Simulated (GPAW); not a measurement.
## KZnF3: what the settings do to the optical spectrum

Settings are changed, step by step, from a base run on KZnF3.

Method: DFT, LDA, plane-wave PAW (GPAW data sets), scalar-relativistic, RPA, optical limit, in GPAW 26.7.0.

**1. The starting structure**

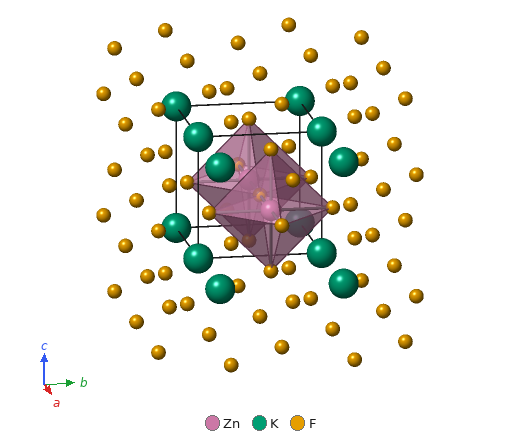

The cell as given, slightly off an axis (zinc pink, potassium teal, fluorine orange). 2×1×1 cells are drawn. Some periodic images of atoms are drawn too.

Coordinates:

```cif
data_structure
_symmetry_space_group_name_H-M 'Pm-3m'
_symmetry_Int_Tables_number 221
_cell_length_a 4.0500
_cell_length_b 4.0500
_cell_length_c 4.0500
_cell_angle_alpha 90.000
_cell_angle_beta 90.000
_cell_angle_gamma 90.000
_cell_volume 66.43
loop_
_atom_site_label
_atom_site_type_symbol
_atom_site_symmetry_multiplicity
_atom_site_Wyckoff_symbol
_atom_site_fract_x
_atom_site_fract_y
_atom_site_fract_z
_atom_site_occupancy
Zn1 Zn 1 b 0.50000 0.50000 0.50000 1
K1 K 1 a 0.00000 0.00000 0.00000 1
F1 F 3 c 0.50000 0.00000 0.50000 1
```

**2. Ground state**

The self-consistent density comes first; it also tells whether there is a gap, which decides the occupations and the need for a Drude term.

This step: DFT, LDA, plane-wave PAW (GPAW data sets), scalar-relativistic, ground state (GPAW 26.7.0).

File gs.py:

```python
from ase import Atoms
from ase.dft.bandgap import bandgap
from gpaw import GPAW, PW, FermiDirac

atoms = Atoms(['Zn', 'K', 'F', 'F', 'F'],
              cell=[[4.050000000000, 0.000000000000, 0.000000000000],
                    [0.000000000000, 4.050000000000, 0.000000000000],
                    [0.000000000000, 0.000000000000, 4.050000000000]],
              scaled_positions=[[0.500000000000, 0.500000000000, 0.500000000000],
                                [0.000000000000, 0.000000000000, 0.000000000000],
                                [0.500000000000, 0.000000000000, 0.500000000000],
                                [0.000000000000, 0.500000000000, 0.500000000000],
                                [0.500000000000, 0.500000000000, 0.000000000000]],
              pbc=[True, True, True])
atoms.calc = GPAW(mode=PW(500), xc='LDA', kpts={'size': (6, 6, 6), 'gamma': True},
                  occupations=FermiDirac(0.05), maxiter=150, txt='gs.txt')
print('energy (eV)', atoms.get_potential_energy())
print('Fermi level (eV)', atoms.calc.get_fermi_level())
print('valence electrons', atoms.calc.get_number_of_electrons())
print('gap (eV)', bandgap(atoms.calc, output=None)[0])
print('direct gap (eV)', bandgap(atoms.calc, direct=True, output=None)[0])
atoms.calc.write('gs.gpw')
```

On the command line:

```
OMP_NUM_THREADS=1 python gs.py
```

Numbers of over 12 decimals in the logs are rounded to 6 here.

What it wrote:

```text
__  _  _
 | _ |_)|_||  |
 |__||  | ||/\| - 26.7.0

Versions:
  Python: 3.12.14
  ASE:    3.29.0
  Numpy:  2.5.5
  Scipy:  1.18.1
  Libxc:  7.0.0

Input parameters:
  mode=PW(ecut=500.0),
  kpts=MonkhorstPack(size=(6, 6, 6), gamma=True),
  maxiter=150,
  occupations=Occupations(name='fermi-dirac', width=0.05, fixmagmom=False),
  xc=XC(name='LDA')

Diagonalizing LCAO Hamiltonian
Converting LCAO to pw mode
   .---------.
[...]
|         24 |        10.356 |     0.000 |
|         25 |        14.793 |     0.000 |

Gap: 3.562 eV
Transition (v -> c):
  (s=0, k=19, n=20, [0.50, 0.50, 0.50]) -> (s=0, k=0, n=21, [0.00, 0.00, 0.00])
Direct/indirect transitions are different
Direct gap: 5.389 eV
Transition at: (s=0, k=0, n=20, [0.00, 0.00, 0.00])

--- standard output ---
energy (eV) -22.943777
Fermi level (eV) 3.199282
valence electrons 42.0
gap (eV) 3.562087
direct gap (eV) 5.388519
[key lines of the parts left out:]
Converged in 10 steps
Free energy:     -22.943777
dipole moment: (-26.795332, -26.795332, -26.795332)  # |e|*Ang
```

The job ended after 14 s (1 thread of Arm Neoverse V2, shared host; peak memory 0.16 GiB).

This step gave:

| Item | Value |
| --- | --- |
| energy | -22.94 eV |
| Fermi energy | 3.199 eV |
| gap on the k-mesh | 3.562 eV |
| direct gap on the mesh | 5.389 eV |
| electrons | 42 |

There is a gap, 3.56 eV on this mesh (points off the mesh can give less), so no carriers' term is needed.

**3. Bands for the response**

At the fixed density, many empty bands are solved on the mesh of the response, since the spectrum sums over them.

This step: DFT, LDA, plane-wave PAW (GPAW data sets), scalar-relativistic, bands at fixed density (GPAW 26.7.0).

File nscf.py:

```python
from ase.dft.bandgap import bandgap
from gpaw import GPAW, FermiDirac

calc = GPAW('gs.gpw').fixed_density(kpts={'size': (8, 8, 8), 'gamma': True}, nbands=51, convergence={'bands': 45},
                                    occupations=FermiDirac(0.001), txt='nscf.txt')
print('gap (eV)', bandgap(calc, output=None)[0])
print('direct gap (eV)', bandgap(calc, direct=True, output=None)[0])
print('top band over the Fermi level (eV)', min(calc.get_eigenvalues(kpt=k)[44] for k in range(len(calc.get_ibz_k_points()))) - calc.get_fermi_level())
calc.write('full.gpw', mode='all')
```

On the command line:

```
OMP_NUM_THREADS=1 python nscf.py
```

What it wrote:

```text
Diagonalizing LCAO Hamiltonian
Converting LCAO to pw mode
convergence criteria:
- Maximum integral of absolute [eigenst]ate change: 4e-08 eV^2 / valence electron
maximum number of iterations: 150

SCF iterations
|iter     |      energy | eigst |  dens |
|iter:   1||             | +3.40 |       |
|iter:   2||             | +2.24 |       |
|iter:   3||             | +1.59 |       |
[...]
|iter:  13||             | -6.72 |       |
|iter:  14||             | -7.16 |       |
|iter:  15||             | -7.62c|       |
SCF steps: 15
  __  _  _
 | _ |_)|_||  |
 |__||  | ||/\| - 26.7.0

Versions:
  Python: 3.12.14
  ASE:    3.29.0
  Numpy:  2.5.5
  Scipy:  1.18.1
  Libxc:  7.0.0

Input parameters:
  mode=PW(ecut=500.0),
  convergence={'bands': 45},
  gpts=array([21, 21, 21]),
  kpts=MonkhorstPack(size=(8, 8, 8), gamma=True),
  maxiter=150,
  nbands=51,
  occupations=Occupations(name='fermi-dirac', width=0.001, fixmagmom=False),
  parallel={},
  xc=XC(name='LDA')

--- standard output ---
gap (eV) 3.562087
direct gap (eV) 5.388519
top band over the Fermi level (eV) 24.505282
```

Wall time 59 s (1 thread); peak memory 0.22 GiB.

**4. Dielectric function, RPA**

Transitions between filled and empty bands, summed over the zone, give the optical response, so mesh, band count and broadening shape it.

The induced potential is part of this response.

This step: DFT, LDA, plane-wave PAW (GPAW data sets), scalar-relativistic, RPA, optical limit (GPAW 26.7.0).

File df.py:

```python
from gpaw.response.df import DielectricFunction

df = DielectricFunction('full.gpw', frequencies={'type': 'nonlinear', 'domega0': 0.03, 'omega2': 8},
                        ecut=50,
                        eta=0.15,
                        nbands=45,
                        txt='df.txt')
for direction in ['x']:
    df.get_dielectric_function(xc='RPA', direction=direction, filename=f'df_{direction}.csv')
```

On the command line:

```
OMP_NUM_THREADS=1 python df.py
```

What it wrote:

```text
Using integrator: PointIntegrator
NonLinearFrequencyDescriptor(from 0.000 to 56.140 eV, 480 points)
Nonperiodic BCs:  [False False False]
Using integrator: PointIntegrator
NonLinearFrequencyDescriptor(from 0.000 to 56.140 eV, 480 points)
Nonperiodic BCs:  [False False False]

Calculating chi0 body with:
    Ground state adapter containing:
    Number of spins: 1
    Number of kpoints: 512
    Number of irreducible kpoints: 35
    Number of completely occupied states: 21
    Number of partially occupied states: 21

    Linear response parametrization:
    q_c: [0.0, 0.0, 0.0]
[...]
Calculating chi0 optical extensions with:
    Ground state adapter containing:
    Number of spins: 1
    Number of kpoints: 512
    Number of irreducible kpoints: 35
    Number of completely occupied states: 21
    Number of partially occupied states: 21

    Linear response parametrization:
    Number of frequency points: 480
    Planewave cutoff: 50.0
    Number of bands: 45
    Number of planewaves: 57
    Broadening (eta): 0.15
Integrating chi0 head and wings.

Symmetries of q_c:
    Direct symmetries (Uq -> q): 48
    Indirect symmetries (TUq -> q): 0
In total 48 allowed symmetries.

35 groups of equivalent kpoints. 93.1640625% reduction.

Integral kind: spectral function wings
```

It took 9.9 s on 1 thread; peak memory 0.32 GiB.

Read-outs, printed or worked out from the files:

| Property | Result |
| --- | --- |
| electronic dielectric constant ε∞, mean over x, y and z (by symmetry where fewer were run) | 2.312 |
| main peak of Im epsilon, first axis | 12.96 eV |

The Im ε, E ∥ x has structure finer than the step of the table below, so its rows give means over 1 eV, whole bins alone (the curve runs from 0 to 19.9 eV). Peaks (eV: height): 6.7: 1.31, 7.3: 1.79, 10.8: 1.77, 12.9: 1.95, 15.2: 1.73.

Values under the direct gap are tails of Lorentzian lines. Table of Im ε, E ∥ x by photon energy; means over each step:

| photon energy (eV) | Im ε, E ∥ x |
| --- | --- |
| 1 | 0.00368 |
| 2 | 0.00816 |
| 3 | 0.0150 |
| 4 | 0.0291 |
| 5 | 0.113 |
| 6 | 0.757 |
| 7 | 1.32 |
| 8 | 1.32 |
| 9 | 1.07 |
| 10 | 1.16 |
| 11 | 1.55 |
| 12 | 1.04 |
| 13 | 1.67 |
| 14 | 1.35 |
| 15 | 1.61 |
| 16 | 1.45 |
| 17 | 1.26 |
| 18 | 0.970 |
| 19 | 0.883 |

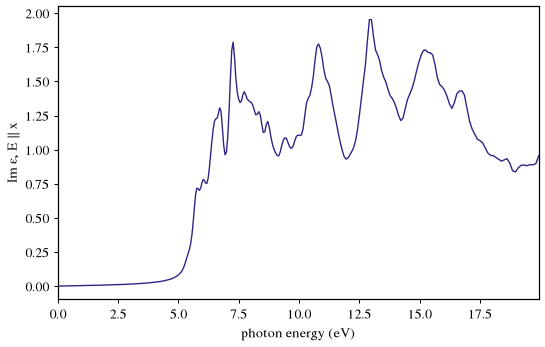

Im ε, E ∥ x, plotted against photon energy.

**5. Coarser mesh, 6×6×6**

The spectrum is a sum over the zone, so the mesh is the first thing to converge.

This step: DFT, LDA, plane-wave PAW (GPAW data sets), scalar-relativistic, bands at fixed density (GPAW 26.7.0).

nscf.py, as its differences from that of step 3:

```diff
@@ -3,3 +3,3 @@
 
-calc = GPAW('gs.gpw').fixed_density(kpts={'size': (8, 8, 8), 'gamma': True}, nbands=51, convergence={'bands': 45},
+calc = GPAW('gs.gpw').fixed_density(kpts={'size': (6, 6, 6), 'gamma': True}, nbands=51, convergence={'bands': 45},
                                     occupations=FermiDirac(0.001), txt='nscf.txt')
```

On the command line:

```
OMP_NUM_THREADS=1 python nscf.py
```

What it wrote:

```text
Diagonalizing LCAO Hamiltonian
Converting LCAO to pw mode
convergence criteria:
- Maximum integral of absolute [eigenst]ate change: 4e-08 eV^2 / valence electron
maximum number of iterations: 150

SCF iterations
|iter     |      energy | eigst |  dens |
|iter:   1||             | +3.39 |       |
|iter:   2||             | +2.25 |       |
|iter:   3||             | +1.59 |       |
[...]
|iter:  13||             | -6.88 |       |
|iter:  14||             | -7.17 |       |
|iter:  15||             | -7.54c|       |
SCF steps: 15
  __  _  _
 | _ |_)|_||  |
 |__||  | ||/\| - 26.7.0

Versions:
  Python: 3.12.14
  ASE:    3.29.0
  Numpy:  2.5.5
  Scipy:  1.18.1
  Libxc:  7.0.0

Input parameters:
  mode=PW(ecut=500.0),
  convergence={'bands': 45},
  gpts=array([21, 21, 21]),
  kpts=MonkhorstPack(size=(6, 6, 6), gamma=True),
  maxiter=150,
  nbands=51,
  occupations=Occupations(name='fermi-dirac', width=0.001, fixmagmom=False),
  parallel={},
  xc=XC(name='LDA')

--- standard output ---
gap (eV) 3.562087
direct gap (eV) 5.388519
top band over the Fermi level (eV) 24.622934
```

It took 37 s on 1 thread; peak memory 0.19 GiB.

Against step 3 (now k-mesh 6×6×6), the gap on the k-mesh stays at 3.56 eV.

**6. Dielectric function on the coarser mesh, 6×6×6**

A change of the response mesh tests the sum over the zone.

This step: DFT, LDA, plane-wave PAW (GPAW data sets), scalar-relativistic, RPA, optical limit (GPAW 26.7.0).

df.py is that of step 4.

On the command line:

```
OMP_NUM_THREADS=1 python df.py
```

What it wrote:

```text
Using integrator: PointIntegrator
NonLinearFrequencyDescriptor(from 0.000 to 56.140 eV, 480 points)
Nonperiodic BCs:  [False False False]
Using integrator: PointIntegrator
NonLinearFrequencyDescriptor(from 0.000 to 56.140 eV, 480 points)
Nonperiodic BCs:  [False False False]

Calculating chi0 body with:
    Ground state adapter containing:
    Number of spins: 1
    Number of kpoints: 216
    Number of irreducible kpoints: 20
    Number of completely occupied states: 21
    Number of partially occupied states: 21

    Linear response parametrization:
    q_c: [0.0, 0.0, 0.0]
[...]
Calculating chi0 optical extensions with:
    Ground state adapter containing:
    Number of spins: 1
    Number of kpoints: 216
    Number of irreducible kpoints: 20
    Number of completely occupied states: 21
    Number of partially occupied states: 21

    Linear response parametrization:
    Number of frequency points: 480
    Planewave cutoff: 50.0
    Number of bands: 45
    Number of planewaves: 57
    Broadening (eta): 0.15
Integrating chi0 head and wings.

Symmetries of q_c:
    Direct symmetries (Uq -> q): 48
    Indirect symmetries (TUq -> q): 0
In total 48 allowed symmetries.

20 groups of equivalent kpoints. 90.740741% reduction.

Integral kind: spectral function wings
```

Elapsed: 6.9 s, on 1 thread; peak memory 0.32 GiB.

The sum runs over mesh points 0.26 Å⁻¹ apart with no interpolation, so peaks are partly noise of the mesh and static values carry its error.

The Im ε has structure finer than the step of the table below, so its rows give means over 1 eV, whole bins alone (the curve runs from 0 to 19.9 eV). Peaks (eV: height): base run 6.7: 1.31, 7.3: 1.79, 10.8: 1.77, 12.9: 1.95, 15.2: 1.73; dielectric function on the coarser mesh, 6×6×6 6.0: 1.15, 6.4: 1.15, 7.6: 1.60, 8.4: 1.36, 10.7: 1.78, 12.9: 2.08, 15.1: 1.76.

The runs together. The Im ε by photon energy; means over each step:

| photon energy (eV) | base run | dielectric function on the coarser mesh, 6×6×6 |
| --- | --- | --- |
| 1 | 0.00368 | 0.00368 |
| 2 | 0.00816 | 0.00816 |
| 3 | 0.0150 | 0.0150 |
| 4 | 0.0291 | 0.0292 |
| 5 | 0.113 | 0.122 |
| 6 | 0.757 | 0.787 |
| 7 | 1.32 | 1.28 |
| 8 | 1.32 | 1.33 |
| 9 | 1.07 | 1.07 |
| 10 | 1.16 | 1.13 |
| 11 | 1.55 | 1.58 |
| 12 | 1.04 | 1.03 |
| 13 | 1.67 | 1.70 |
| 14 | 1.35 | 1.31 |
| 15 | 1.61 | 1.62 |
| 16 | 1.45 | 1.50 |
| 17 | 1.26 | 1.20 |
| 18 | 0.970 | 1.00 |
| 19 | 0.883 | 0.864 |

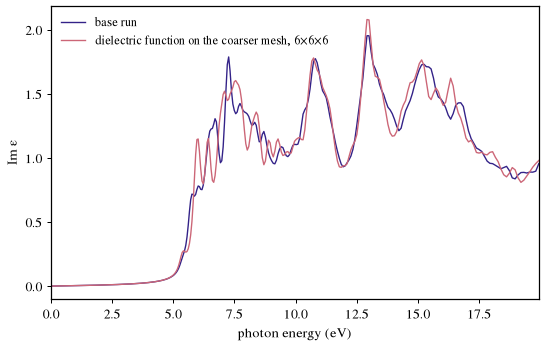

Im ε against photon energy.

ε∞ stays at 2.31, in 63 % of the base run's time with the bands' step included (this step alone took 6.9 s, against 9.9 s).

**7. Outcome**

| Item | Value |
| --- | --- |
| electronic dielectric constant ε∞, mean over x, y and z (by symmetry where fewer were run) (RPA) | 2.31 |
| main peak of Im epsilon, first axis | 13.0 eV |

What this shows: ε∞ changes by under 1 % in “dielectric function on the coarser mesh, 6×6×6”. On the mesh the gap is 3.56 eV and the least direct gap 5.39 eV, so on this mesh the band edges lie at different points. Excitons and phonon-assisted transitions are missing; LDA gaps are as a rule too small, which pulls the onset down and ε∞ up. The sum runs over mesh points, so small or evenly spaced maxima can still be ripples of the mesh. In this version of GPAW the matrix elements of the optical limit are incomplete, which can lower ε − 1 by up to a tenth where first-row anions or d states rule, and shift it by more in d metals.

[Machine, clock and banner lines and Python warnings are left out of the logs.]

[Logs are printed without paths, hosts, clocks, repeated set-up lines and the standing remarks that a program may print on its own settings, such as how far it seeks lower states.]

[Hosts, paths, dates, database ids (printed as entryN), source tags and the programs' standing remarks are cut or masked in the printed files.]
